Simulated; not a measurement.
# C_Si in SiC (F-43m), charge −2

How does the lattice of SiC (F-43m) respond to C_Si at charge −2, and which states lie at the filling edge? The model is a cell of 54 host atoms with 1 Si taken out and 1 C put in.

Calculated with an electronic-structure code; plane-wave PAW DFT, r2SCAN; relaxation and single points of a defect supercell at fixed charge in a uniform background.

**1. The structure**

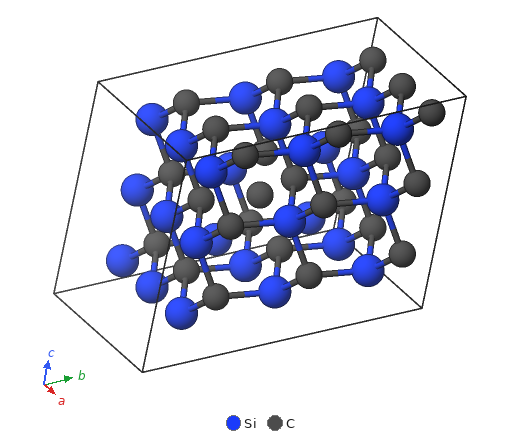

The starting structure, seen slightly off an axis (silicon blue, carbon dark grey).

The cell holds 54 atoms: 26 Si and 28 C. Cell: a = 9.242 Å, b = 9.242 Å, c = 9.242 Å, α = 60.0°, β = 60.0°, γ = 60.0°. It derives from SiC (space group F-43m). Nearest the centre at fractional (0.333, 0.667, 0.667): C35 at 0.00 Å, C18 at 1.89 Å, C30 at 1.89 Å, C36 at 1.89 Å, C34 at 1.89 Å, Si53 at 3.08 Å, Si51 at 3.08 Å, Si47 at 3.08 Å. The cell carries charge −2.

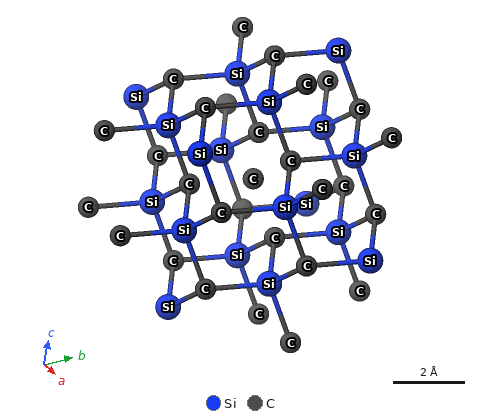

The atoms within 5 Å of the centre.

Known beforehand: the electronic dielectric constant, 7.01, and the static one, 10.34, computed on the host (DFPT, PBEsol, on the LDA cell), and a cell off the functional's own equilibrium shifts the ionic part.

The cell's shortest repeat is 9.2 Å.

**2. Relaxing the atoms, r2SCAN**

Each atom starts 0.05 Å or so off its site in a random direction: a symmetric start keeps its symmetry, and would miss off-centre moves and Jahn–Teller distortions. Forces are taken on a 2×2×2 shifted mesh. The cell holds 2 electrons more than the neutral one, with a uniform background that keeps it neutral on the whole.

Contents of qm2.relax/input.yaml:

```yaml
crystal:
  lattice:
    - [0.0, 6.53484224, 6.53484224]
    - [6.53484224, 0.0, 6.53484224]
    - [6.53484224, 6.53484224, 0.0]
  atoms:
    - { symbol: Si, position: [0.0, 0.0, 0.0] }
    - { symbol: C, position: [0.08333333, 0.08333333, 0.08333333] }
    - { symbol: Si, position: [0.0, 0.0, 0.33333333] }
    - { symbol: C, position: [0.08333333, 0.08333333, 0.41666667] }
    - { symbol: Si, position: [0.0, 0.0, 0.66666667] }
    - { symbol: C, position: [0.08333333, 0.08333333, 0.75] }
    - { symbol: Si, position: [0.0, 0.33333333, 0.0] }
    - { symbol: C, position: [0.08333333, 0.41666667, 0.08333333] }
    - { symbol: Si, position: [0.0, 0.33333333, 0.33333333] }
    - { symbol: C, position: [0.08333333, 0.41666667, 0.41666667] }
    - { symbol: Si, position: [0.0, 0.33333333, 0.66666667] }
    - { symbol: C, position: [0.08333333, 0.41666667, 0.75] }
    - { symbol: Si, position: [0.0, 0.66666667, 0.0] }
    - { symbol: C, position: [0.08333333, 0.75, 0.08333333] }
    - { symbol: Si, position: [0.0, 0.66666667, 0.33333333] }
    - { symbol: C, position: [0.08333333, 0.75, 0.41666667] }
    - { symbol: Si, position: [0.0, 0.66666667, 0.66666667] }
    - { symbol: C, position: [0.08333333, 0.75, 0.75] }
    - { symbol: Si, position: [0.33333333, 0.0, 0.0] }
    - { symbol: C, position: [0.41666667, 0.08333333, 0.08333333] }
    - { symbol: Si, position: [0.33333333, 0.0, 0.33333333] }
    - { symbol: C, position: [0.41666667, 0.08333333, 0.41666667] }
    - { symbol: Si, position: [0.33333333, 0.0, 0.66666667] }
    - { symbol: C, position: [0.41666667, 0.08333333, 0.75] }
    - { symbol: Si, position: [0.33333333, 0.33333333, 0.0] }
    - { symbol: C, position: [0.41666667, 0.41666667, 0.08333333] }
    - { symbol: Si, position: [0.33333333, 0.33333333, 0.33333333] }
    - { symbol: C, position: [0.41666667, 0.41666667, 0.41666667] }
    - { symbol: Si, position: [0.33333333, 0.33333333, 0.66666667] }
    - { symbol: C, position: [0.41666667, 0.41666667, 0.75] }
    - { symbol: Si, position: [0.33333333, 0.66666667, 0.0] }
    - { symbol: C, position: [0.41666667, 0.75, 0.08333333] }
    - { symbol: Si, position: [0.33333333, 0.66666667, 0.33333333] }
    - { symbol: C, position: [0.41666667, 0.75, 0.41666667] }
    - { symbol: C, position: [0.33333333, 0.66666667, 0.66666667] }
    - { symbol: C, position: [0.41666667, 0.75, 0.75] }
    - { symbol: Si, position: [0.66666667, 0.0, 0.0] }
    - { symbol: C, position: [0.75, 0.08333333, 0.08333333] }
    - { symbol: Si, position: [0.66666667, 0.0, 0.33333333] }
    - { symbol: C, position: [0.75, 0.08333333, 0.41666667] }
    - { symbol: Si, position: [0.66666667, 0.0, 0.66666667] }
    - { symbol: C, position: [0.75, 0.08333333, 0.75] }
    - { symbol: Si, position: [0.66666667, 0.33333333, 0.0] }
    - { symbol: C, position: [0.75, 0.41666667, 0.08333333] }
    - { symbol: Si, position: [0.66666667, 0.33333333, 0.33333333] }
    - { symbol: C, position: [0.75, 0.41666667, 0.41666667] }
    - { symbol: Si, position: [0.66666667, 0.33333333, 0.66666667] }
    - { symbol: C, position: [0.75, 0.41666667, 0.75] }
    - { symbol: Si, position: [0.66666667, 0.66666667, 0.0] }
    - { symbol: C, position: [0.75, 0.75, 0.08333333] }
    - { symbol: Si, position: [0.66666667, 0.66666667, 0.33333333] }
    - { symbol: C, position: [0.75, 0.75, 0.41666667] }
    - { symbol: Si, position: [0.66666667, 0.66666667, 0.66666667] }
    - { symbol: C, position: [0.75, 0.75, 0.75] }
  host:
    repeats: [3, 3, 3]
    atoms:
      - { symbol: Si, position: [0.0, 0.0, 0.0] }
      - { symbol: C, position: [0.25, 0.25, 0.25] }
total_charge: -2
basis:
  ecutwfc: 500
  xc_grid: 2
hamiltonian:
  xc: r2scan
kpoints:
  mp_grid: { grid: [2, 2, 2], shift: [0.5, 0.5, 0.5] }
scf:
  occupations: { method: fixed }
  max_iter: 60
output:
  forces: true
  charged_corrections:
    epsilon: 7.01
    static_epsilon: 10.34
    defect_position: [0.333333, 0.666667, 0.666667]
relax:
  f_tol: 0.02
  max_steps: 80
  random_displacement: { amplitude: 0.05, seed: 1924 }
checkpoint:
  write: "../qm2.relax.run"
  compress: false
  write_wavefunctions: true
  write_every: 100000
```

Command:

```sh
$ dft run input.yaml --threads 4 --pin off --max-ram 7536MiB --backend cpu --events-out ev --progress --plain --runs-dir out
```

Numbers of over 12 decimals in the logs are rounded to 6 here.

Log:

```text
[... repeated set-up lines and file paths are left out, and long positions are rounded to six places ...]
Engine: dft, aarch64-unknown-linux-gnu
Pseudopotentials: kind: paw
Pseudopotential: Si, paw, valence charge 4, recommended cutoff 500 eV (meta_gga), Si.paw
Pseudopotential: C, paw, valence charge 4, recommended cutoff 500 eV (meta_gga), C.paw
Functional definition: r2SCAN
  parameter k0 = 0.174
  parameter k1 = 0.065
  parameter a1 = 4.9479
  exchange = r2scan_x(k0 = k0, k1 = k1, a1 = a1)
  correlation = r2scan_c
Crystal: 54 atoms, lattice volume = 558.130 Å³
Basis set: ecut = 500 eV, 14163 PW (Γ), exchange–correlation on 144×144×144 points (8 copies of the dense FFT grid, shifted against one another)
Bands: 163, of which v1, the nominal top of the filled ones, is band 109 counted from 1 (108 counted from 0)
Symmetry: 1 space group operations
k-points: 4 of 8 (time reversal used)
Non-local potential: Si, projectors of the file, l = 0: 2, l = 1: 2, l = 2: 2
Non-local potential: C, projectors of the file, l = 0: 2, l = 1: 2, l = 2: 1
PAW form: soft (Blöchl's): semilocal exchange-correlation on the pseudo side does not see the compensation charge
PAW frozen core: Si, regenerated for the run's functional (the file was generated under x = pbe(κ = 0.804, μ = 0.219515), c = pbe(β = 0.066725))
PAW frozen core: C, regenerated for the run's functional (the file was generated under x = pbe(κ = 0.804, μ = 0.219515), c = pbe(β = 0.066725))
PAW one-centre angular grid: Si, 302 points (default); XC on 160 Gauss nodes
PAW one-centre angular grid: C, 302 points (default); XC on 239 of its mesh's 2573 points in the sphere
Initial density: superposition of atomic densities (neutral atoms scaled as one to the charged cell's electrons: chi_scale 0, normalization atom), corrected by the library's trained network
Initial wavefunctions: pseudopotential atomic-orbital guess
Functional: x = r2scan, c = r2scan; τ floored in thin density (d = 2e-4 eV/Å³)
SCF iter   1: F=—  HF=-23647.854821 eV  |F-HF|=—  |Δ(HF+E_count)|=         —  Δρ=8.86e-3  dr2=4.08e-1  dr2_τ=4.82e0  ethr=1.77e-3  ⟨swp⟩=5.0  Hψ=2327  notcnv=0  defer=208
preconditioner: auto → Resta (q_TF=auto, 2.333 Å⁻¹)  ε∞=4.3  [insulator: Δε(μ)=0.056 eV  Ē_g=12.714 eV  n_scr=112 (ndim 8)  ℏωp=23.2 eV  f_vac=0.000  ε∞_Penn≈4.3]
SCF iter   2: F=—  HF=-23648.935775 eV  |F-HF|=—  |Δ(HF+E_count)|=    1.08e0  Δρ=4.44e-3  dr2=8.05e-2  dr2_τ=6.58e-3  ethr=1.87e-4  ⟨swp⟩=2.0  Hψ=1129  notcnv=0  defer=207
SCF iter   3: F=—  HF=-23648.926011 eV  |F-HF|=—  |Δ(HF+E_count)|=   9.76e-3  Δρ=1.80e-3  dr2=1.50e-2  dr2_τ=4.47e-4  ethr=3.69e-5  ⟨swp⟩=3.0  Hψ=799  notcnv=0  defer=208
SCF iter   4: F=—  HF=-23648.924063 eV  |F-HF|=—  |Δ(HF+E_count)|=   1.95e-3  Δρ=5.35e-4  dr2=3.08e-3  dr2_τ=2.69e-4  ethr=6.89e-6  ⟨swp⟩=2.5  Hψ=801  notcnv=0  defer=208
SCF iter   5: F=—  HF=-23648.923364 eV  |F-HF|=—  |Δ(HF+E_count)|=   7.00e-4  Δρ=1.43e-4  dr2=9.16e-5  dr2_τ=4.62e-6  ethr=1.41e-6  ⟨swp⟩=2.0  Hψ=983  notcnv=0  defer=206
SCF iter   6: F=—  HF=-23648.923400 eV  |F-HF|=—  |Δ(HF+E_count)|=   3.62e-5  Δρ=3.72e-5  dr2=1.01e-5  dr2_τ=9.28e-7  ethr=4.20e-8  ⟨swp⟩=2.0  Hψ=885  notcnv=0  defer=206
SCF iter   7: F=-23648.923401 eV  HF=-23648.923401 eV  |F-HF|=8.58e-8  |Δ(HF+E_count)|=   1.10e-6  Δρ=8.83e-6  dr2=5.42e-7  dr2_τ=5.25e-8  ethr=4.59e-9  ⟨swp⟩=4.0  Hψ=1868  notcnv=0
SCF 1 converged in 7 iterations: F = -23648.923401 eV  dr2 = 5.42e-7
  greatest PAW one-centre occupation: 0.667 electrons in one spin orbital (limit 2), on the C atom at site 9 (counted from 0), in its partial waves of l = 0
relax step   1: F+E_penalty+E_count = -23648.92340072 eV  Δ(F+E_penalty+E_count) = +0.000e0 eV  max|allowed force component| = 2.209e0 eV/Å  Δτ_max = 0.0000 Å  (7 SCF iters, dr2 threshold 1.00e-5 eV, accepted)
[... the SCF cycles and remarks between the steps are left out from here to the last step ...]
relax step   2: F+E_penalty+E_count = -23650.68425925 eV  Δ(F+E_penalty+E_count) = -1.761e0 eV  max|allowed force component| = 1.216e0 eV/Å  Δτ_max = 0.1181 Å  (6 SCF iters, dr2 threshold 1.00e-4 eV, accepted)
relax step   3: F+E_penalty+E_count = -23651.36788349 eV  Δ(F+E_penalty+E_count) = -6.836e-1 eV  max|allowed force component| = 1.371e-1 eV/Å  Δτ_max = 0.1210 Å  (6 SCF iters, dr2 threshold 9.24e-5 eV, accepted)
relax step   4: F+E_penalty+E_count = -23651.37240760 eV  Δ(F+E_penalty+E_count) = -4.524e-3 eV  max|allowed force component| = 5.309e-2 eV/Å  Δτ_max = 0.0105 Å  (5 SCF iters, dr2 threshold 1.17e-6 eV, accepted)
SCF iter   1: F=—  HF=-23651.373143 eV  |F-HF|=—  |Δ(HF+E_count)|=         —  Δρ=1.91e-4  dr2=1.95e-4  dr2_τ=1.89e-4  ethr=1.60e-6  ⟨swp⟩=4.0  Hψ=1236  notcnv=0  defer=208
SCF iter   2: F=—  HF=-23651.373150 eV  |F-HF|=—  |Δ(HF+E_count)|=   6.97e-6  Δρ=1.03e-4  dr2=4.97e-5  dr2_τ=6.55e-7  ethr=8.93e-8  ⟨swp⟩=2.5  Hψ=1042  notcnv=0  defer=191
SCF iter   3: F=—  HF=-23651.372903 eV  |F-HF|=—  |Δ(HF+E_count)|=   2.46e-4  Δρ=1.66e-5  dr2=1.34e-6  dr2_τ=1.58e-7  ethr=2.28e-8  ⟨swp⟩=2.0  Hψ=813  notcnv=0  defer=189
SCF iter   4: F=-23651.372904 eV  HF=-23651.372904 eV  |F-HF|=5.42e-9  |Δ(HF+E_count)|=   3.02e-7  Δρ=4.42e-6  dr2=9.92e-8  dr2_τ=1.15e-8  ethr=4.59e-11  ⟨swp⟩=3.0  Hψ=2413  notcnv=0
SCF 5 converged in 4 iterations: F = -23651.372904 eV  dr2 = 9.92e-8
relax step   5: F+E_penalty+E_count = -23651.37290368 eV  Δ(F+E_penalty+E_count) = -4.961e-4 eV  max|allowed force component| = 1.230e-2 eV/Å  Δτ_max = 0.0030 Å  (4 SCF iters, accepted)
NSCF: frozen V_eff on 4 k-points
the band table was solved once a step of the walk had ended and its energy, with any forces and stress, was formed, with the checks that follow a solve (3726 applications of the Hamiltonian). They found nothing against the state; [...]
iter 1 solved again at ethr=4.56e-11 eV; its pass at ethr=3.10e-3 eV (dr2=9.94e-8 eV) is discarded
SCF iter   1: F=—  HF=-23651.372904 eV  |F-HF|=—  |Δ(HF+E_count)|=         —  Δρ=4.42e-6  dr2=9.94e-8  dr2_τ=1.15e-8  ethr=4.56e-11  ⟨swp⟩=1.0  Hψ=1820  notcnv=0
SCF iter   2: F=-23651.372904 eV  HF=-23651.372904 eV  |F-HF|=1.15e-8  |Δ(HF+E_count)|=   1.34e-8  Δρ=2.43e-6  dr2=2.86e-8  dr2_τ=9.61e-10  ethr=4.56e-11  ⟨swp⟩=4.0  Hψ=1621  notcnv=0
SCF 6 converged in 2 iterations: F = -23651.372904 eV  dr2 = 2.86e-8
NSCF: frozen V_eff on 4 k-points
the band table was solved once a step of the walk had ended and its energy, with any forces and stress, was formed, with the checks that follow a solve (2382 applications of the Hamiltonian). They found nothing against the state; [...]
SCF converged after 2 iterations
Free energy (F): -23651.372904 eV
Harris-Foulkes:  -23651.372904 eV  (|F-HF|=1.15e-8)
Internal energy: -23651.372904 eV  (E = F + TS)
E sigma→0 (E₀):  -23651.372904 eV
Fermi energy:    11.945116 eV
--- Per-component energies (eV) ---
  E_band       = 666.133086
  E_kinetic    = 3721.593638
  E_local      = -2884.563947  (includes V_loc(G=0)·N_el)
  E_nonlocal   = 1364.203549
  E_hartree    = 896.598268
  E_xc         = -2741.791663
  E_vxc        = -3233.376044  (∫ρ·V_xc dr)
  E_paw        = -16327.345302  (= ΣΔE_a)
  E_vpaw       = -248.413355  (= ΣTr[D̂ρ^β])
  E_aug_tail   = 0.000219  (compensation charges beyond the density's cutoff)
  E_vtau       = 153.492564  (kinetic-family band-sum trace: ∫τ·v_τ [+ j·A + Jᵃ·Aᵃ] dr)
  E_ewald      = -7677.386744
  E_core_change = -2.680922  (= ΣΔE_core)
  E_smearing   = -0.000000  (= −TS)
  E_closure    = 0.000000  (closes the sum)
  E_deformation_potential = -35.717742  (in the stress; not in F)
  Σ components = -23651.372904   (vs F -23651.372904, Δ=0.00e0)
--- Forces (eV/Å), atoms counted from 1 ---
  atom   1  Si    -0.00185665     0.00264744     0.00230909
  atom   2  C     -0.00151884    -0.00139965    -0.00076094
  [... 14 atoms left out ...]
  atom  17  Si     0.00158642    -0.00188543    -0.00262846
  atom  18  C     -0.00364528     0.00194463     0.01002471
  [... 2 atoms left out ...]
  atom  21  Si    -0.00141523     0.00200910    -0.00142617
  [... 7 atoms left out ...]
  atom  29  Si    -0.00195449     0.00526886    -0.00177211
  atom  30  C     -0.00032502    -0.00333872    -0.00306675
  [... 2 atoms left out ...]
  atom  33  Si    -0.00272592    -0.00307732     0.00327604
  atom  34  C      0.01198675     0.00296801    -0.00697626
  atom  35  C     -0.00361038     0.01218704    -0.00147521
  atom  36  C      0.00366333    -0.00748165     0.00398449
  [... 14 atoms left out ...]
  atom  51  Si     0.00233643     0.00057451    -0.00336602
  [... 3 atoms left out ...]
  max |Σ_I F_I| component: 5.06e-3 eV/Å
--- Charged-cell corrections in eV (Makov–Payne, q = -2.000 e, ε = 10.340) ---
  F (periodic)     = -23651.372904  (uncorrected; the corrections below are reported, never added to it)
  E_corr1          = +0.977063  (monopole, q²α_M/2εL)
  F Makov-Payne    = -23650.395841  (F + E_corr1; no measured alignment; for a localised charge, not one spread in a band: unchecked)
  no potential alignment in this run, which stands beside a crystal: run the host's input off dft write-host-input, and read the two finished runs by dft place-levels (neither reads a slab, a wire or a sheet, whose cell leaves a vacuum)
--- Band table (eV) ---
  k-point 0: bands = ["-6.9747", "-5.9991", "-5.4633", "-5.0417", [... 155 left out ...] "17.6802", "18.0272", "18.0273", "18.2153"]
  k-point 1: bands = ["-6.6783", "-6.2320", "-5.8556", "-5.5377", [... 155 left out ...] "17.7798", "17.7830", "17.8479", "17.9080"]
  [... further k-points left out ...]
--- Relaxed structure (5 steps of the walk, 5 accepted, 0 SCFs on fresh bases) ---
  F+E_penalty+E_count = -23651.37290368 eV   max|allowed force component| = 1.230e-2 eV/Å
  atoms:
    - { symbol: Si, position: [-0.000178, -0.000980, -0.000227] }
    - { symbol: C, position: [0.083331, 0.082346, 0.083106] }
    [... 14 atoms left out ...]
    - { symbol: Si, position: [0.004815, 0.664500, 0.665244] }
    - { symbol: C, position: [0.107659, 0.741109, 0.741884] }
    [... 2 atoms left out ...]
    - { symbol: Si, position: [0.332193, -0.003737, 0.338305] }
    [... 7 atoms left out ...]
    - { symbol: Si, position: [0.331735, 0.337599, 0.665240] }
    - { symbol: C, position: [0.408368, 0.440492, 0.741852] }
    [... 2 atoms left out ...]
    - { symbol: Si, position: [0.331746, 0.664484, 0.338324] }
    - { symbol: C, position: [0.408413, 0.741114, 0.441125] }
    - { symbol: C, position: [0.332968, 0.665817, 0.666474] }
    - { symbol: C, position: [0.408252, 0.740936, 0.741754] }
    [... 14 atoms left out ...]
    - { symbol: Si, position: [0.663536, 0.664930, 0.338297] }
    [... 3 atoms left out ...]
```

Elapsed: 2.2 min, on 4 threads of Arm Neoverse V1, shared host; peak memory 2.8 GiB.

Step by step:

```tsv
step	energy less that of the first step (eV)	largest force component (eV/Å)
1	0.0000	2.2088
2	-1.7609	1.2158
3	-2.4445	0.1371
4	-2.4490	0.0531
5	-2.4495	0.0123
```

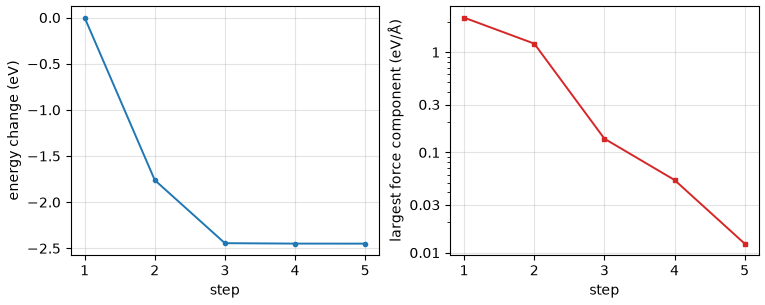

Energy and largest force along the relaxation.

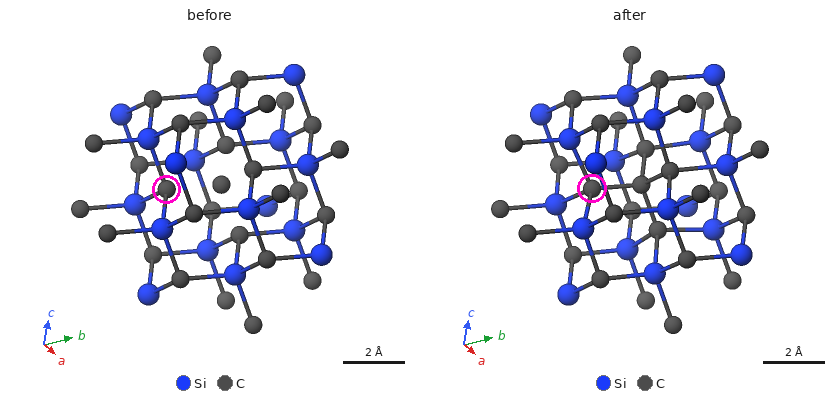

Before and after: the atoms that start within 5 Å of the centre. C30, which moves most, is ringed if it is among them.

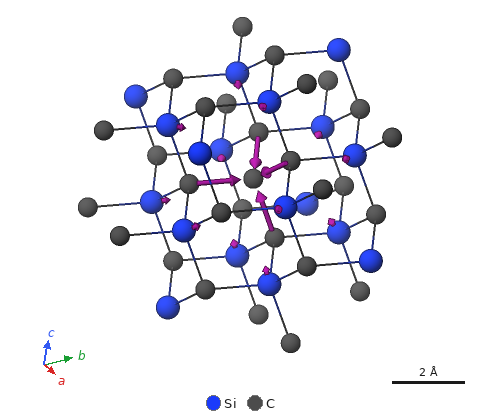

Displacements in the relaxation from the typed sites near the centre, exaggerated, the mean shift taken out; the longest in the cell stands for 0.19 Å.

The atoms that moved most (Å, from the sites as typed, ahead of the random displacement, the mean shift of all atoms taken out):

```tsv
atom	dx	dy	dz	length
C30	0.108	-0.105	0.109	0.186
C18	-0.105	0.108	0.108	0.185
C36	-0.107	-0.107	-0.107	0.185
C34	0.108	0.108	-0.105	0.185
Si47	0.027	-0.025	0.014	0.040
Si5	-0.025	0.027	0.014	0.039
Si21	0.014	0.027	-0.025	0.039
Si25	0.014	-0.025	0.027	0.039
```

The largest force component ends at 0.0123 eV/Å, within the tolerance of 0.02 eV/Å. The energy fell by 2.45 eV, counted from the randomly displaced start.

Neighbours of C35 at the end:

```tsv
atom	distance (Å)
C18	1.700
C30	1.700
C34	1.700
C36	1.703
Si5	3.043
Si21	3.043
Si13	3.044
Si51	3.044
Si47	3.044
Si25	3.044
Si17	3.044
Si33	3.045
Si29	3.045
Si23	3.048
Si53	3.048
Si31	3.048
```

Among the atoms that came to bonding distance: C18–C35 1.70 Å (from 1.89); C30–C35 1.70 Å (from 1.89); C34–C35 1.70 Å (from 1.89).

(Part 1 of 2 ends here.)

[Logs are printed without paths, hosts, clocks, repeated set-up lines and the standing remarks that a program may print on its own settings, such as how far it seeks lower states.]

[Hosts, paths, dates, database ids (printed as entryN), source tags and the programs' standing remarks are cut or masked in the printed files.]

[A defect's name tells the site on which it was built; relaxed atoms can leave that site.]

[For some hosts the program warned that the k-mesh of the response run may be too coarse for force constants and the static dielectric constant; such warnings are not shown here.]
